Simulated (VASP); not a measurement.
# MnF2: single-point calculation (part 1 of 2)

The run: single-point calculation of MnF2 (P4₂/mnm, 6 atoms in the cell). Method and program: Kohn-Sham DFT of a periodic cell, PBE, DFT+U, VASP PAW PBE potentials, recommended, spin-polarised (VASP 6.6.1).

The structure derives from an entry of the Crystallography Open Database.

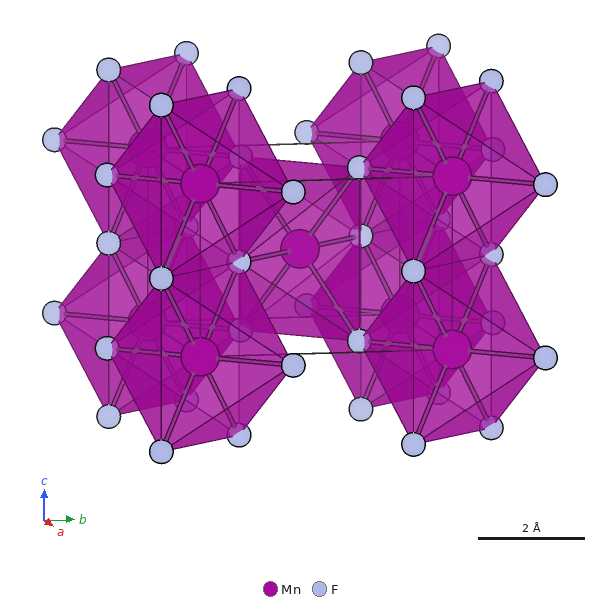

The structure (polyhedral view of the cell of the calculation, seen slightly off an axis; polyhedra are completed across the faces of the cell).

Results in brief:

```json
{"quantity": "outcome", "value": "converged"}
{"quantity": "space group (tolerance 0.01 Å)", "value": "P4₂/mnm (136)"}
{"quantity": "electrons treated", "value": "54"}
{"quantity": "free energy", "value": "−37.8880 eV"}
{"quantity": "Fermi energy", "value": "1.736 eV"}
{"quantity": "gap on the k-point mesh", "value": "3.53 eV"}
{"quantity": "net moment of the cell", "value": "0.00 μB"}
{"quantity": "pressure", "value": "4.32 GPa"}
{"quantity": "largest force (length of the vector)", "value": "0.074 eV/Å"}
{"quantity": "hardware", "value": "2 threads of AMD EPYC (Zen 5), 176 GiB of memory available, shared host"}
{"quantity": "wall time", "value": "1.7 min (CPU time 3.4 min)"}
{"quantity": "peak memory", "value": "0.36 GiB"}
```

INCAR:
```
PREC = Accurate ; ENCUT = 600
EDIFF = 1E-7 ; ISMEAR = 0
SIGMA = 0.03 ; LREAL = False
LASPH = True ; NELM = 150
ALGO = Normal ; ISIF = 2
LWAVE = False ; LCHARG = False
ISPIN = 2 ; MAGMOM = 5 -5 0 0 0 0
LORBIT = 11 ; LMAXMIX = 4
LDAU = True ; LDAUTYPE = 2
LDAUL = 2 -1 ; LDAUU = 3.9 0
LDAUJ = 0 0 ; LDAUPRINT = 1
GGA = PE ; AMIX = 0.2
BMIX = 1E-4 ; AMIX_MAG = 0.8
BMIX_MAG = 1E-4 ; KPAR = 2
```

KPOINTS:
```
Automatic mesh
0
Gamma
  6 6 8
```

POSCAR:
```
MnF2
1.0
    4.8738000000      0.0000000000      0.0000000000
    0.0000000000      4.8738000000      0.0000000000
    0.0000000000      0.0000000000      3.3107000000
Mn F
2 4
Direct
    0.0000000000      0.0000000000      0.0000000000
    0.5000000000      0.5000000000      0.5000000000
    0.3053000000      0.3053000000      0.0000000000
    0.1947000000      0.8053000000      0.5000000000
    0.6947000000      0.6947000000      0.0000000000
    0.8053000000      0.1947000000      0.5000000000
```

Run as:
```bash
cat potpaw_PBE.64/Mn_pv/POTCAR potpaw_PBE.64/F/POTCAR > POTCAR
mpirun -np 2 vasp_std > vasp.out
```

OSZICAR:
```
N       E                     dE             d eps       ncg     rms          rms(c)
DAV:   1     0.765859612101E+03    0.76586E+03   -0.33900E+04  6456   0.211E+03
DAV:   2     0.421862665368E+02   -0.72367E+03   -0.69946E+03  7088   0.582E+02
DAV:   3    -0.367838049037E+02   -0.78970E+02   -0.78124E+02  7392   0.198E+02
DAV:   4    -0.389039314762E+02   -0.21201E+01   -0.21005E+01  7512   0.333E+01
DAV:   5    -0.389386319794E+02   -0.34701E-01   -0.34696E-01  7040   0.478E+00    0.210E+01
DAV:   6    -0.385057686801E+02    0.43286E+00   -0.76432E+00  7696   0.213E+01    0.168E+01
DAV:   7    -0.378715726682E+02    0.63420E+00   -0.65954E+00  8264   0.198E+01    0.136E+01
DAV:   8    -0.377115903044E+02    0.15998E+00   -0.15045E+00  7200   0.169E+01    0.523E+00
DAV:   9    -0.378723953615E+02   -0.16081E+00   -0.13551E-01  7360   0.508E+00    0.240E+00
DAV:  10    -0.378862381837E+02   -0.13843E-01   -0.26000E-01  8008   0.518E+00    0.585E-01
DAV:  11    -0.378890686768E+02   -0.28305E-02   -0.47960E-02  6584   0.207E+00    0.479E-01
DAV:  12    -0.378896454845E+02   -0.57681E-03   -0.83573E-04  7824   0.222E-01    0.531E-01
DAV:  13    -0.378886255512E+02    0.10199E-02   -0.22782E-02  7520   0.969E-01    0.313E-01
DAV:  14    -0.378896983621E+02   -0.10728E-02   -0.22934E-03  7608   0.343E-01    0.391E-01
DAV:  15    -0.378880800896E+02    0.16183E-02   -0.68339E-03  7432   0.531E-01    0.137E-01
DAV:  16    -0.378880648048E+02    0.15285E-04   -0.11254E-03  6808   0.207E-01    0.454E-02
DAV:  17    -0.378880475565E+02    0.17248E-04   -0.80170E-05  7440   0.779E-02    0.211E-02
DAV:  18    -0.378880470337E+02    0.52278E-06   -0.44226E-06  7064   0.163E-02    0.176E-02
DAV:  19    -0.378880458100E+02    0.12236E-05   -0.28042E-06  7704   0.112E-02    0.116E-02
DAV:  20    -0.378880451064E+02    0.70364E-06   -0.30817E-06  7648   0.108E-02    0.432E-03
DAV:  21    -0.378880450817E+02    0.24670E-07   -0.53457E-07  6760   0.439E-03
   1 F= -.37888045E+02 E0= -.37888045E+02  d E =-.624502E-37  mag=     0.0000
```

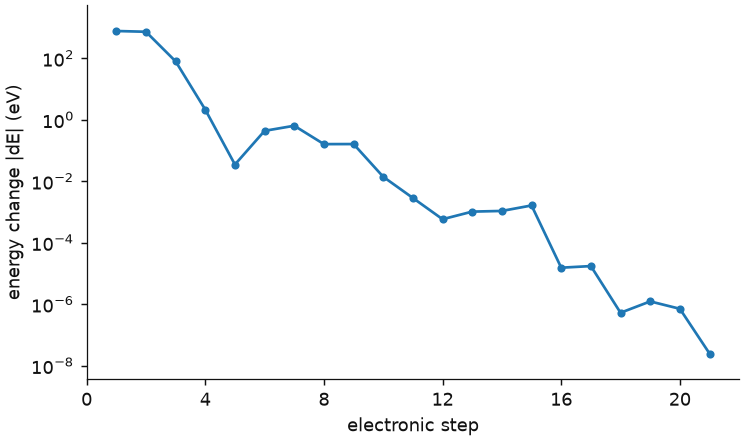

Convergence of the self-consistent field: energy change |dE| against the electronic step. It takes 21 electronic steps. The density is held fixed in the first few steps, and dE rises again when its update begins.

Parts of OUTCAR:
```
PREC = Accurate
   ENCUT = 600
   EDIFF = 1E-7
   ISMEAR = 0
   LREAL = False
   LASPH = True
   NELM = 150
   ISIF = 2
   ISPIN = 2
   LORBIT = 11
   GGA = PE
   AMIX = 0.2
   AMIX_MAG = 0.8

 ion  position               nearest neighbor table
   1  0.000  0.000  0.000-   3 2.10   5 2.10   4 2.13   6 2.13   4 2.13   6 2.13
   2  0.500  0.500  0.500-   4 2.10   6 2.10   5 2.13   3 2.13   3 2.13   5 2.13
   3  0.305  0.305  0.000-   1 2.10   2 2.13   2 2.13
   4  0.195  0.805  0.500-   2 2.10   1 2.13   1 2.13
   5  0.695  0.695  0.000-   1 2.10   2 2.13   2 2.13
   6  0.805  0.195  0.500-   2 2.10   1 2.13   1 2.13

  LATTYP: Found a simple tetragonal cell.
 ALAT       =     4.8738000000
 C/A-ratio  =     0.6792851574

  Lattice vectors:

 A1 = (   4.8738000000,   0.0000000000,   0.0000000000)
 A2 = (   0.0000000000,   4.8738000000,   0.0000000000)
 A3 = (   0.0000000000,   0.0000000000,   3.3107000000)

Analysis of symmetry for initial positions (statically):
=====================================================================
 Subroutine PRICEL returns:
 Original cell was already a primitive cell.

 Routine SETGRP: Setting up the symmetry group for a
 simple tetragonal supercell.

 Subroutine GETGRP returns: Found 16 space group operations
 (whereof  8 operations were pure point group operations)
 out of a pool of 16 trial point group operations.

The static configuration has the point symmetry D_2h.
 The point group associated with its full space group is D_4h.

Analysis of symmetry for dynamics (positions and initial velocities):
=====================================================================
 Subroutine PRICEL returns:
 Original cell was already a primitive cell.

 Routine SETGRP: Setting up the symmetry group for a
 simple tetragonal supercell.

 Subroutine GETGRP returns: Found 16 space group operations
 (whereof  8 operations were pure point group operations)
 out of a pool of 16 trial point group operations.

The dynamic configuration has the point symmetry D_2h.
 The point group associated with its full space group is D_4h.

Analysis of structural, dynamic, and magnetic symmetry:
=====================================================================
 Subroutine PRICEL returns:
 Original cell was already a primitive cell.

 Routine SETGRP: Setting up the symmetry group for a
 simple tetragonal supercell.

 Subroutine GETGRP returns: Found 16 space group operations
 (whereof  8 operations were pure point group operations)
 out of a pool of 16 trial point group operations.

The overall configuration has the point symmetry D_2h.
 The point group associated with its full space group is D_4h.

 Subroutine INISYM returns: Found 16 space group operations
 (whereof  8 operations are pure point group operations),
 and found     1 'primitive' translations

----------------------------------------------------------------------------------------

                                     Primitive cell

  volume of cell :      78.6421

  direct lattice vectors                    reciprocal lattice vectors
     4.873800000  0.000000000  0.000000000     0.205178711  0.000000000  0.000000000
     0.000000000  4.873800000  0.000000000     0.000000000  0.205178711  0.000000000
     0.000000000  0.000000000  3.310700000     0.000000000  0.000000000  0.302050926

  length of vectors
     4.873800000  4.873800000  3.310700000     0.205178711  0.205178711  0.302050926

  position of ions in fractional coordinates (direct lattice)
     0.000000000  0.000000000  0.000000000
     0.500000000  0.500000000  0.500000000
     0.305300000  0.305300000  0.000000000
     0.194700000  0.805300000  0.500000000
     0.694700000  0.694700000  0.000000000
     0.805300000  0.194700000  0.500000000

  ion indices of the primitive-cell ions
   primitive index   ion index
                 1           1
                 2           2
                 3           3
                 4           4
                 5           5
                 6           6

----------------------------------------------------------------------------------------

 KPOINTS: Automatic mesh

Automatic generation of k-mesh.
 Grid dimensions read from file:
 generate k-points for:    6    6    8

 Generating k-lattice:

  Cartesian coordinates                     Fractional coordinates (reciprocal lattice)
     0.034196452  0.000000000  0.000000000     0.166666667  0.000000000  0.000000000
     0.000000000  0.034196452  0.000000000     0.000000000  0.166666667  0.000000000
     0.000000000  0.000000000  0.037756366     0.000000000  0.000000000  0.125000000

  Length of vectors
     0.034196452  0.034196452  0.037756366

  Shift w.r.t. Gamma in fractional coordinates (k-lattice)
     0.000000000  0.000000000  0.000000000

 Subroutine IBZKPT returns following result:
 ===========================================

 Found     50 irreducible k-points:

 Following reciprocal coordinates:
            Coordinates               Weight
  0.000000  0.000000  0.000000      1.000000
  0.166667  0.000000  0.000000      4.000000
  0.333333  0.000000  0.000000      4.000000
  0.500000  0.000000  0.000000      2.000000
  0.166667  0.166667  0.000000      4.000000
  0.333333  0.166667  0.000000      8.000000
  0.500000  0.166667  0.000000      4.000000
  0.333333  0.333333  0.000000      4.000000
  0.500000  0.333333  0.000000      4.000000
  0.500000  0.500000  0.000000      1.000000
  0.000000  0.000000  0.125000      2.000000
  0.166667  0.000000  0.125000      8.000000
  0.333333  0.000000  0.125000      8.000000
  0.500000  0.000000  0.125000      4.000000
  0.166667  0.166667  0.125000      8.000000
  0.333333  0.166667  0.125000     16.000000
  0.500000  0.166667  0.125000      8.000000
  0.333333  0.333333  0.125000      8.000000
  0.500000  0.333333  0.125000      8.000000
  0.500000  0.500000  0.125000      2.000000
  0.000000  0.000000  0.250000      2.000000
  0.166667  0.000000  0.250000      8.000000
  0.333333  0.000000  0.250000      8.000000
  0.500000  0.000000  0.250000      4.000000
 [... further k-points ...]
   k-points           NKPTS =     50   k-points in BZ     NKDIM =     50   number of bands    NBANDS=     32
   number of dos      NEDOS =    301   number of ions     NIONS =      6
   total plane-waves  NPLWV =  44800
   dimension x,y,z NGX =    40 NGY =   40 NGZ =   28
   dimension x,y,z NGXF=    80 NGYF=   80 NGZF=   56
   ions per type =               2   4
   NGX,Y,Z   is equivalent  to a cutoff of  13.64, 13.64, 14.06 a.u.
   NGXF,Y,Z  is equivalent  to a cutoff of  27.29, 27.29, 28.12 a.u.
 SYSTEM =  unknown system
   PREC   = accura    normal or accurate (medium, high low for compatibility)
   ISTART =      0    job   : 0-new  1-cont  2-samecut
   ICHARG =      2    charge: 1-file 2-atom 10-const
   ISPIN  =      2    spin polarized calculation?
   LNONCOLLINEAR =      F non collinear calculations
   LSORBIT =      F    spin-orbit coupling
   LASPH  =      T    aspherical Exc in radial PAW
   ENCUT  =  600.0 eV  44.10 Ry    6.64 a.u.   9.73  9.73  6.61*2*pi/ulx,y,z
   NELM   =    150;   NELMIN=  2; NELMDL= -5     # of ELM steps
   EDIFF  = 0.1E-06   stopping-criterion for ELM
   LREAL  =      F    real-space projection
   EDIFFG = 0.1E-05   stopping-criterion for IOM
   NSW    =      0    number of steps for IOM
   IBRION =     -1    ionic relax: 0-MD 1-quasi-New 2-CG
   NFREE  =      0    steps in history (QN), initial steepest desc. (CG)
   ISIF   =      2    stress and relaxation
   ISYM   =      2    0-nonsym 1-usesym 2-fastsym
   POTIM  = 0.5000    time-step for ionic-motion
   TEBEG  =    0.0;   TEEND  =   0.0 temperature during run
   PSTRESS=    0.0 pullay stress
   NELECT =      54.0000    total number of electrons
   NUPDOWN=      -1.0000    fix difference up-down
   EMIN   =  10.00;   EMAX   =-10.00  energy-range for DOS
   EFERMI =   0.00;   METHOD = LEGACY
   ISMEAR =     0;   SIGMA  =   0.03  broadening in eV -4-tet -1-fermi 0-gaus
   EFERMI_NEDOS =   21; number of points for ismear=-14 and -15
   IALGO  =     38    algorithm
   IMIX   =      4    mixing-type and parameters
     AMIX     =   0.20;   BMIX     =  0.00
     AMIX_MAG =   0.80;   BMIX_MAG =  0.00
  volume/ion in A,a.u.               =      13.11        88.45
  Fermi-wavevector in a.u.,A,eV,Ry     =   1.444290  2.729312 28.381385  2.085973
  Thomas-Fermi vector in A             =   2.562601
   LORBIT       =     11    0 simple, 1 ext, 2 COOP (PROOUT), +10 PAW based schemes
 LDA+U is selected, type is set to LDAUTYPE =  2
   angular momentum for each species LDAUL =     2   -1
   U (eV)           for each species LDAUU =   3.9  0.0
   J (eV)           for each species LDAUJ =   0.0  0.0
   GGA     = PE    functional components
   LHFCALC =     F    Hartree Fock is set to
   AEXX    =    0.0000 exact exchange contribution
   IVDW    =     0    specifies the selected vdW correction
   LEPSILON=     F    determine dielectric tensor
   LRPA    =     F    only Hartree local field effects (RPA)
 spin polarized calculation
 Gauss-broadening in eV      SIGMA  =   0.03
  energy-cutoff  :      600.00
  volume of cell :       78.64
 maximum number of plane-waves:      2644
 NGX is ok and might be reduce to    40
   NGX = 19   NGY = 19   NGZ = 13

 number of electron      54.0000034 magnetization       0.0000000

atom =   1  type =  1  l = 2

 onsite density matrix

spin component  1

  0.9701  0.0000 -0.0189  0.0000  0.0000
  0.0000  0.9649  0.0000 -0.0167  0.0000
 -0.0189  0.0000  0.9593  0.0000 -0.0000
  0.0000 -0.0167  0.0000  0.9649  0.0000
  0.0000  0.0000 -0.0000  0.0000  0.9483

spin component  2

  0.0455  0.0000 -0.0253  0.0000 -0.0000
  0.0000  0.0374  0.0000 -0.0217  0.0000
 -0.0253  0.0000  0.0319  0.0000  0.0000
  0.0000 -0.0217  0.0000  0.0374  0.0000
 -0.0000  0.0000  0.0000  0.0000  0.0136

 occupancies and eigenvectors

  o =  0.0125  v =  0.0000  0.0000  0.0000  0.0000  0.0000 -0.6089  0.0000 -0.7932  0.0000  0.0000      0.0000  0.0000  0.0000  0.0000  0.0000  0.0000  0.0000  0.0000  0.0000  0.0000
  o =  0.0136  v =  0.0000  0.0000  0.0000  0.0000  0.0000 -0.0000 -0.0000 -0.0000  0.0000 -1.0000      0.0000  0.0000  0.0000  0.0000  0.0000  0.0000  0.0000  0.0000  0.0000  0.0000
  o =  0.0157  v =  0.0000  0.0000  0.0000  0.0000  0.0000  0.0000 -0.7071  0.0000 -0.7071  0.0000      0.0000  0.0000  0.0000  0.0000  0.0000  0.0000  0.0000  0.0000  0.0000  0.0000
  o =  0.0591  v =  0.0000  0.0000  0.0000  0.0000  0.0000  0.0000 -0.7071  0.0000  0.7071  0.0000      0.0000  0.0000  0.0000  0.0000  0.0000  0.0000  0.0000  0.0000  0.0000  0.0000
  o =  0.0649  v =  0.0000  0.0000  0.0000  0.0000  0.0000 -0.7932  0.0000  0.6089  0.0000  0.0000      0.0000  0.0000  0.0000  0.0000  0.0000  0.0000  0.0000  0.0000  0.0000  0.0000
  o =  0.9450  v = -0.6018  0.0000 -0.7986  0.0000  0.0000  0.0000  0.0000  0.0000  0.0000  0.0000      0.0000  0.0000  0.0000  0.0000  0.0000  0.0000  0.0000  0.0000  0.0000  0.0000
  o =  0.9482  v =  0.0000 -0.7071  0.0000 -0.7071 -0.0000  0.0000  0.0000  0.0000  0.0000  0.0000      0.0000  0.0000  0.0000  0.0000  0.0000  0.0000  0.0000  0.0000  0.0000  0.0000
  o =  0.9483  v =  0.0000 -0.0000  0.0000  0.0000  1.0000  0.0000  0.0000  0.0000  0.0000  0.0000      0.0000  0.0000  0.0000  0.0000  0.0000  0.0000  0.0000  0.0000  0.0000  0.0000
  o =  0.9816  v =  0.0000  0.7071  0.0000 -0.7071  0.0000  0.0000  0.0000  0.0000  0.0000  0.0000      0.0000  0.0000  0.0000  0.0000  0.0000  0.0000  0.0000  0.0000  0.0000  0.0000
  o =  0.9844  v = -0.7986  0.0000  0.6018  0.0000 -0.0000  0.0000  0.0000  0.0000  0.0000  0.0000      0.0000  0.0000  0.0000  0.0000  0.0000  0.0000  0.0000  0.0000  0.0000  0.0000

atom =   2  type =  1  l = 2

 onsite density matrix

spin component  1

  0.0455  0.0000  0.0253  0.0000 -0.0000
  0.0000  0.0374  0.0000  0.0217  0.0000
  0.0253  0.0000  0.0319  0.0000 -0.0000
  0.0000  0.0217  0.0000  0.0374  0.0000
 -0.0000  0.0000 -0.0000  0.0000  0.0136

spin component  2

  0.9701  0.0000  0.0189  0.0000  0.0000
  0.0000  0.9649  0.0000  0.0167  0.0000
  0.0189  0.0000  0.9593  0.0000 -0.0000
  0.0000  0.0167  0.0000  0.9649  0.0000
  0.0000  0.0000 -0.0000  0.0000  0.9483

 occupancies and eigenvectors
```
